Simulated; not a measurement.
# Run report: HfN, single-point calculation

The run: single-point calculation of HfN (P6₃/mmc, 4 atoms in the cell). Method and program: DFT, PBEsol, plane waves, PAW, no spin polarisation.

The structure derives from a Materials Project entry.

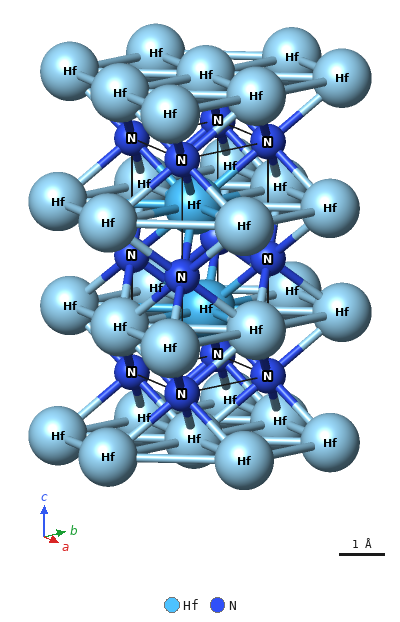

Fig. 1: The structure (ball-and-stick view of the cell of the calculation, seen slightly off an axis; neighbours outside the cell are drawn fainter).

**Input file**
```yaml
crystal:
  lattice:
    - [3.1264864975, 0.0, 0.0]
    - [-1.5632432488, 2.7076167314, 0.0]
    - [0.0, 0.0, 5.3965710661]
  atoms:
    - { symbol: Hf, position: [0.6666666667, 0.3333333333, 0.75] }
    - { symbol: Hf, position: [0.3333333333, 0.6666666667, 0.25] }
    - { symbol: "N", position: [0.0, 0.0, 0.0] }
    - { symbol: "N", position: [0.0, 0.0, 0.5] }
basis:
  ecutwfc: "700 eV"
kpoints:
  mp_grid: { grid: [18, 18, 8] }
hamiltonian:
  xc: pbesol
scf:
  occupations: { method: fermi_dirac, width: 0.15 }
output:
  forces: true
  eigenvalues: true
  stress: true
```

Machine: 1 thread of Intel Xeon @ 2.50GHz (Skylake/Cascade Lake), 32 GiB of memory available, shared host.

Run as:
```bash
dft run input.yaml --threads 1 --pin off --max-ram 3072MiB --backend cpu --events-out ev --progress --plain --runs-dir out
```

**The program's output**
```
band count auto-derived: 39 (N_el = 62.0; filled up to band 31; 38 by the electrons, moments and atoms)
Engine: dft, x86_64-unknown-linux-gnu
Pseudopotentials: kind: paw
Pseudopotential: Hf, paw, valence charge 26, recommended cutoff 420 eV (normal), Hf.paw
Pseudopotential: N, paw, valence charge 5, recommended cutoff 420 eV (normal), N.paw
Functional definition: PBEsol
  exchange = pbesol_x
  correlation = pbesol_c
Crystal: 4 atoms, lattice volume = 45.684 Å³
Basis set: ecut = 700 eV, 1931 PW (Γ), exchange–correlation on 54×54×96 points (8 copies of the dense FFT grid, shifted against one another)
Bands: 39, of which v1, the nominal top of the filled ones, is band 31 counted from 1 (30 counted from 0)
Symmetry: 24 space group operations
Space group: P63/mmc (ITA 194), of the structure as read, at distance tolerance 3.6e-5 Å
k-points: 185 of 2592
Non-local potential: Hf, projectors of the file, l = 0: 3, l = 1: 2, l = 2: 2, l = 3: 3
Non-local potential: N, projectors of the file, l = 0: 2, l = 1: 2, l = 2: 1
PAW form: soft (Blöchl's): semilocal exchange-correlation on the pseudo side does not see the compensation charge
PAW frozen core: Hf, regenerated for the run's functional, and the local potential with it (the file was generated under x = pbe(κ = 0.804, μ = 0.2195149727645171), c = pbe(β = 0.06672455060314922))
PAW frozen core: N, regenerated for the run's functional, and the local potential with it (the file was generated under x = pbe(κ = 0.804, μ = 0.2195149727645171), c = pbe(β = 0.06672455060314922))
PAW one-centre angular grid: Hf, 590 points (default); XC on 64 Gauss nodes
PAW one-centre angular grid: N, 110 points (default); XC on 64 Gauss nodes
Initial density: superposition of atomic densities (neutral atoms: chi_scale 0, normalization atom), corrected by the library's trained network
Initial wavefunctions: pseudopotential atomic-orbital guess
Functional: x = pbesol(κ = 0.804, μ = 0.12345679012345678), c = pbesol(β = 0.046)
SCF iter   1: F=—  HF=-31960.452951 eV  |F-HF|=—  |Δ(HF+E_count)|=         —  Δρ=8.42e-3  dr2=2.62e-2  ethr=1.77e-3  ⟨swp⟩=4.7  Hψ=22548  notcnv=0  defer=1
preconditioner: auto → Kerker (q_TF=auto, 2.871 Å⁻¹)  [metal: Δε(μ)=0.035 eV  Ē_g=18.663 eV  σ=0.150 eV  W_gap=0.06  n_scr=22 (ndim 8)  ℏωp=41.8 eV  f_vac=0.000  D(μ)=0.90/eV (n_scr^D=2)]
SCF iter   2: F=—  HF=-31960.447534 eV  |F-HF|=—  |Δ(HF+E_count)|=   5.42e-3  Δρ=3.35e-3  dr2=3.40e-3  ethr=4.22e-5  ⟨swp⟩=2.0  Hψ=9267  notcnv=0  defer=1
SCF iter   3: F=—  HF=-31960.447194 eV  |F-HF|=—  |Δ(HF+E_count)|=   3.40e-4  Δρ=1.22e-3  dr2=5.51e-4  ethr=5.49e-6  ⟨swp⟩=2.0  Hψ=9761  notcnv=0  defer=1
SCF iter   4: F=—  HF=-31960.447183 eV  |F-HF|=—  |Δ(HF+E_count)|=   1.14e-5  Δρ=5.41e-4  dr2=1.44e-4  ethr=8.89e-7  ⟨swp⟩=2.0  Hψ=11188  notcnv=0  defer=1
SCF iter   5: F=—  HF=-31960.447060 eV  |F-HF|=—  |Δ(HF+E_count)|=   1.22e-4  Δρ=2.57e-4  dr2=2.29e-5  ethr=2.32e-7  ⟨swp⟩=2.0  Hψ=12860  notcnv=0  defer=1
SCF iter   6: F=—  HF=-31960.447035 eV  |F-HF|=—  |Δ(HF+E_count)|=   2.54e-5  Δρ=3.16e-5  dr2=3.06e-7  ethr=3.69e-8  ⟨swp⟩=2.0  Hψ=11382  notcnv=0  defer=1
SCF iter   7: F=—  HF=-31960.447035 eV  |F-HF|=—  |Δ(HF+E_count)|=   1.73e-7  Δρ=1.26e-5  dr2=4.35e-8  ethr=1.61e-10  ⟨swp⟩=6.5  Hψ=30247  notcnv=0
SCF iter   8: F=-31960.447035 eV  HF=-31960.447035 eV  |F-HF|=5.10e-9  |Δ(HF+E_count)|=   3.95e-8  Δρ=3.53e-6  dr2=5.67e-9  ethr=7.02e-11  ⟨swp⟩=4.0  Hψ=22404  notcnv=0
SCF 1 converged in 8 iterations: F = -31960.447035 eV  dr2 = 5.67e-9
  greatest PAW one-centre occupation: 0.998 electrons in one spin orbital (limit 2), on the Hf atom at site 1 (counted from 0), in its partial waves of l = 3
```

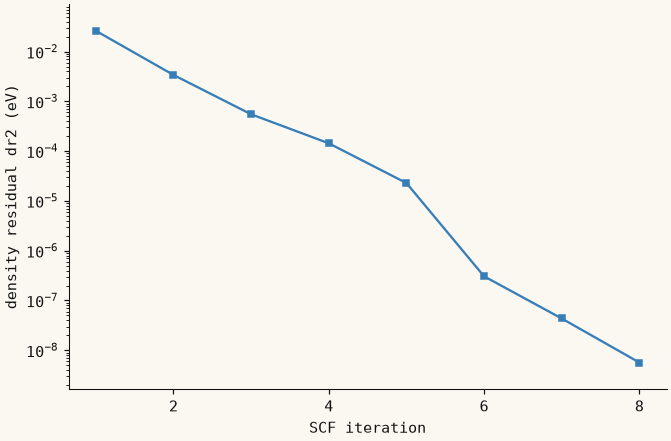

Fig. 2: Convergence of the self-consistent field: density residual dr2 against the SCF iteration. The residual falls at every step.

```
SCF converged after 8 iterations
Free energy (F): -31960.447035 eV
Harris-Foulkes:  -31960.447035 eV  (|F-HF|=5.10e-9)
Internal energy: -31960.378329 eV  (E = F + TS)
E sigma→0 (E₀):  -31960.412682 eV
Entropy (-TS):   -0.068706 eV (-17.177 meV/atom)
Fermi energy:    23.456209 eV
--- Per-component energies (eV) ---
  E_band       = 368.751322
  E_kinetic    = 1114.197407
  E_local      = -9402.993103  (includes V_loc(G=0)·N_el)
  E_nonlocal   = -2384.319453
  E_hartree    = 4465.217743
  E_xc         = -717.956649
  E_vxc        = -688.927327  (∫ρ·V_xc dr)
  E_paw        = -13860.034963  (= ΣΔE_a)
  E_vpaw       = 2800.362514  (= ΣTr[D̂ρ^β])
  E_aug_tail   = 0.000004  (compensation charges beyond the density's cutoff)
  E_ewald      = -11177.047695
  E_core_change = 2.558381  (= ΣΔE_core)
  E_smearing   = -0.068706  (= −TS)
  E_closure    = -0.000000  (closes the sum)
  Σ components = -31960.447035   (vs F -31960.447035, Δ=0.00e0)
--- Forces (eV/Å), atoms counted from 1 ---
  atom   1  Hf     0.00000000    -0.00000000     0.00000000
  atom   2  Hf     0.00000000     0.00000000     0.00000000
  atom   3  N      0.00000000    -0.00000000    -0.00000000
  atom   4  N      0.00000000     0.00000000     0.00000000
  max |Σ_I F_I| component: 1.85e-17 eV/Å
--- Stress (GPa, compression-positive) ---
       -0.048491       0.000000       0.000000
        0.000000      -0.048491       0.000000
        0.000000       0.000000      -0.055527
  P = ⅓ Tr σ = -0.0508 GPa (-0.508 kbar)
--- Band table (eV; the first three rows and the last of 185) ---
  k-point 0: bands = ["-38.7686", "-38.7177", "-8.1686", "-7.2645", "-7.1703", "-7.1703", "-7.1072", "-7.1072", "6.3176", "9.2687", "11.2764", "11.2808", "11.2908", "11.2908", "11.3403", "11.3539", "11.3539", "11.3557", "11.3557", "11.3760", "11.3760", "11.4265", "11.4285", "11.4687", "14.8134", "18.7043", "18.7043", "19.9403", "19.9403", "21.8163", "22.8339", "24.1732", "24.1732", "24.6208", "25.3008", "25.3008", "25.5716", "29.1606", "29.1606"]
  k-point 1: bands = ["-38.7667", "-38.7196", "-8.1371", "-7.3023", "-7.1679", "-7.1679", "-7.1096", "-7.1096", "6.4092", "9.1125", "11.2815", "11.2828", "11.2911", "11.2911", "11.3408", "11.3456", "11.3456", "11.3589", "11.3589", "11.3814", "11.3814", "11.4266", "11.4284", "11.4499", "15.0398", "18.7216", "18.7216", "19.8407", "19.8407", "21.0435", "23.4277", "24.3772", "24.3772", "24.8266", "25.4451", "25.4451", "25.5940", "28.9692", "28.9692"]
  k-point 2: bands = ["-38.7612", "-38.7252", "-8.0462", "-7.4083", "-7.1610", "-7.1610", "-7.1164", "-7.1164", "6.6745", "8.7045", "11.2886", "11.2926", "11.2926", "11.2926", "11.3311", "11.3311", "11.3422", "11.3670", "11.3670", "11.3877", "11.3877", "11.4114", "11.4268", "11.4282", "15.6482", "18.7801", "18.7801", "19.6002", "19.6002", "19.8679", "24.1356", "24.9208", "24.9208", "25.3498", "25.6356", "25.8550", "25.8550", "28.4547", "28.4547"]
  k-point 184: bands = ["-38.6828", "-38.6828", "-7.8253", "-7.8253", "-7.7863", "-7.7863", "-7.3517", "-7.3517", "8.4180", "8.4180", "11.3319", "11.3319", "11.3353", "11.3353", "11.3468", "11.3468", "11.3606", "11.3606", "11.3644", "11.3644", "11.3963", "11.3963", "11.4485", "11.4485", "16.2122", "16.2122", "18.4783", "18.4783", "19.1075", "19.1075", "24.0123", "24.0123", "26.5119", "26.5119", "29.4160", "29.4160", "29.6718", "29.6718", "30.1610"]
```

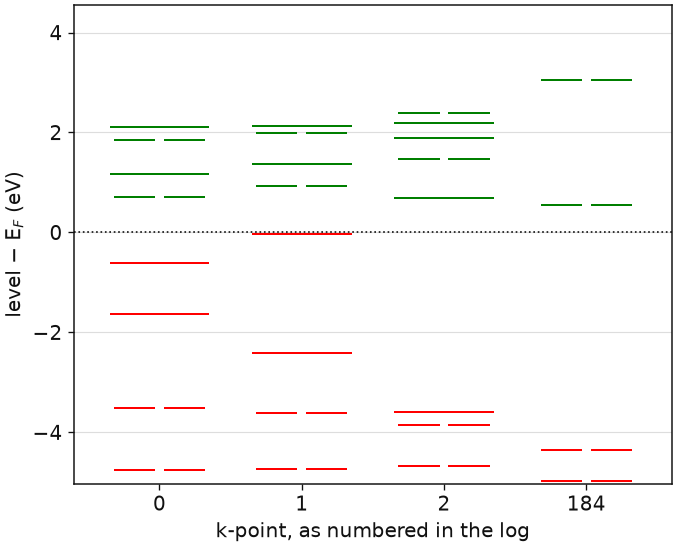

Fig. 3: Kohn–Sham levels near the Fermi level (dotted) at the few k-points that the log prints; levels within 0.02 eV of each other stand side by side. The system is metallic on the full mesh.

**Key numbers**

| quantity | value |
| --- | --- |
| outcome | converged |
| space group (tolerance 0.01 Å) | P6₃/mmc (194) |
| electrons treated | 62 |
| free energy | −31960.4470 eV |
| Fermi energy | 23.456 eV |
| gap on the k-point mesh | none (metallic) |
| pressure | −0.05 GPa |
| largest force (length of the vector) | under 0.001 eV/Å |
| wall time | 33 s |
| peak memory | 0.77 GiB |

**Notes**

Settings chosen away from the usual ones: basis.ecutwfc set to 700 eV (from 420). Results for this metal are sensitive to the k-point mesh. Spin–orbit coupling is left out, which matters for Hf.
